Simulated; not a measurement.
# How λ of Ag changes with the meshes

Silver (Ag) in the cubic space group Fm3̄m; a = 4.151 Å. Computed with PBE. λ is the coupling constant of electrons and phonons, and the mesh of the coupling is the one on which the scattering of electrons was summed.

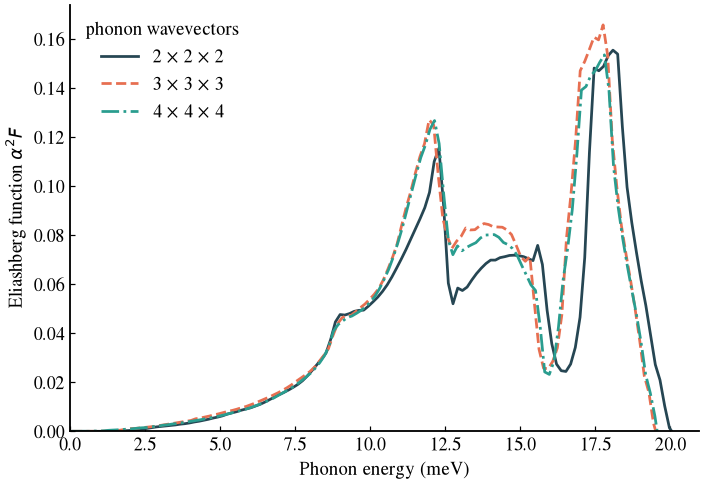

```
phonon wavevectors      k-points  mesh of the coupling      λ  resistivity at 300 K (μΩ cm)
         2 × 2 × 2     6 × 6 × 6          12 × 12 × 12  0.134                          1.87
         3 × 3 × 3     9 × 9 × 9          16 × 16 × 16  0.148                          1.96
         4 × 4 × 4  16 × 16 × 16          24 × 24 × 24  0.143                          1.96
```

From the coarsest to the finest set of meshes λ goes from 0.134 to 0.143; the last step changes it by 3.1 %. The meshes of electrons and phonons grow together, so the change belongs to both. How far the last value still is from that of endlessly fine meshes can't be read off these runs.

Run times and hardware (DFPT phonons and electron-phonon coupling, PBE, Ag, 1 atom, cutoff 420 eV), all on 4 threads of Arm Neoverse V2, shared host:

| k-mesh | q-mesh | dense mesh | wall time |
| --- | --- | --- | --- |
| 6×6×6 | 2×2×2 | 12×12×12 | 6.2 s |
| 9×9×9 | 3×3×3 | 16×16×16 | 46 s |
| 16×16×16 | 4×4×4 | 24×24×24 | 3.4 min |
